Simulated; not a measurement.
# Te2Mo: the cost of one run

Computed with an electronic-structure code (DFT LDA, frozen-core PAW, scalar-relativistic unless said, unless a step's input says otherwise).

## Step 1: The structure to begin with

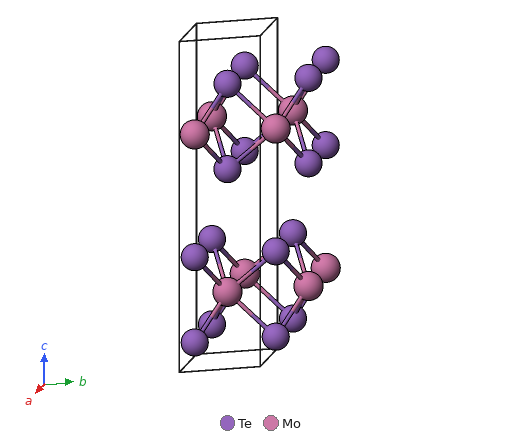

The starting structure, seen slightly off an axis (tellurium purple, molybdenum pink). 2×2×1 cells are drawn.

As a file:

```cif
data_structure
_symmetry_space_group_name_H-M 'P6_3/mmc'
_symmetry_Int_Tables_number 194
_cell_length_a 3.5182
_cell_length_b 3.5182
_cell_length_c 13.9736
_cell_angle_alpha 90.000
_cell_angle_beta 90.000
_cell_angle_gamma 120.000
_cell_volume 149.79
loop_
_atom_site_label
_atom_site_type_symbol
_atom_site_symmetry_multiplicity
_atom_site_Wyckoff_symbol
_atom_site_fract_x
_atom_site_fract_y
_atom_site_fract_z
_atom_site_occupancy
Te1 Te 4 f 0.33333 0.66667 0.62100 1
Mo1 Mo 2 c 0.33333 0.66667 0.25000 1
```

Cartesian axes are those of the input's lattice vectors. The structure goes back to a database entry.

## Step 2: Cell and atoms relaxed, PAW

Contents of input.yaml:

```yaml
crystal:
  lattice:
    - [3.5182, 0.0, 0.0]
    - [-1.7591, 3.0468505756, 0.0]
    - [0.0, 0.0, 13.9736]
  atoms:
    - { symbol: Te, position: [0.333333333333, 0.666666666667, 0.621] }
    - { symbol: Te, position: [0.666666666667, 0.333333333333, 0.121] }
    - { symbol: Te, position: [0.333333333333, 0.666666666667, 0.879] }
    - { symbol: Te, position: [0.666666666667, 0.333333333333, 0.379] }
    - { symbol: Mo, position: [0.333333333333, 0.666666666667, 0.25] }
    - { symbol: Mo, position: [0.666666666667, 0.333333333333, 0.75] }
kpoints:
  mp_grid: { grid: [12, 12, 4] }
scf:
  occupations: { method: fermi_dirac, width: 0.1 }
hamiltonian:
  xc: lda
  pseudopotentials: { kind: paw }
relax:
  f_tol: 0.002
  max_steps: 80
  cell: {}
output:
  forces: true
  stress: true
```

Run with:

```
dft run input.yaml --threads 2 --pin off --max-ram 6144MiB --backend cpu --events-out ev --progress --plain --runs-dir out
```

**Question.** How long does this run take on 2 threads of Arm Neoverse V2, shared host, and how much memory does it need?

About 61 s, with a peak of 0.64 GiB.
